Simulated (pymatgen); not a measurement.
# X-ray and neutron powder patterns of RbCl

RbCl in the cubic space group Pm3̄m, a = 3.740 Å. The two patterns below are simulations from the same structure, for Cu Kα₁ radiation (1.5406 Å) and neutrons of 1.1545 Å (without magnetic scattering). The axis d doesn’t depend on the wavelength, so lines of the same planes stand at the same place.

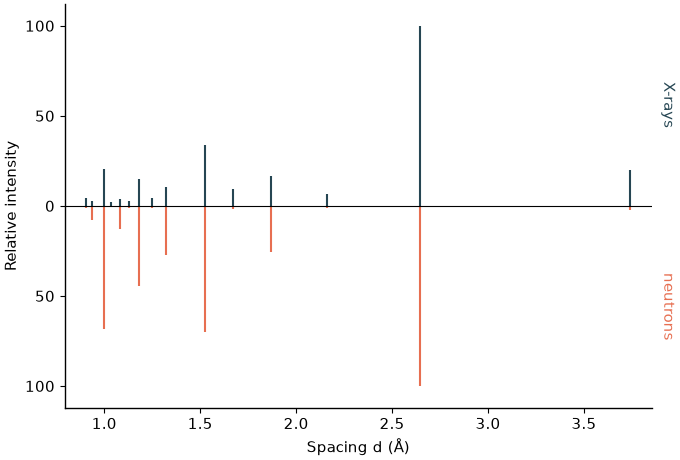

(110), at d = 2.645 Å, is the strongest line with both in the range shown. (321) goes from 21 % with X-rays to 68 % with neutrons. X-rays scatter from electrons, so Rb with 37 of them outweighs Cl with 17, and the atoms' scattering falls off towards small d. Neutrons scatter from nuclei, without such a fall-off, and with scattering lengths that have nothing to do with the number of electrons: 7.1 fm for Rb and 9.6 fm for Cl. Both patterns are scaled to their strongest line in the range shown; lines under about 0.5 % are missing. RbCl normally takes another structure (Fm3̄m).

What the underlying runs cost (pymatgen, RbCl), all on 1 thread of AMD EPYC 9R45 (Zen 5), shared host:

| run | wall time |
| --- | --- |
| X-ray powder pattern | 1.1 s |
| neutron powder pattern | 1.1 s |
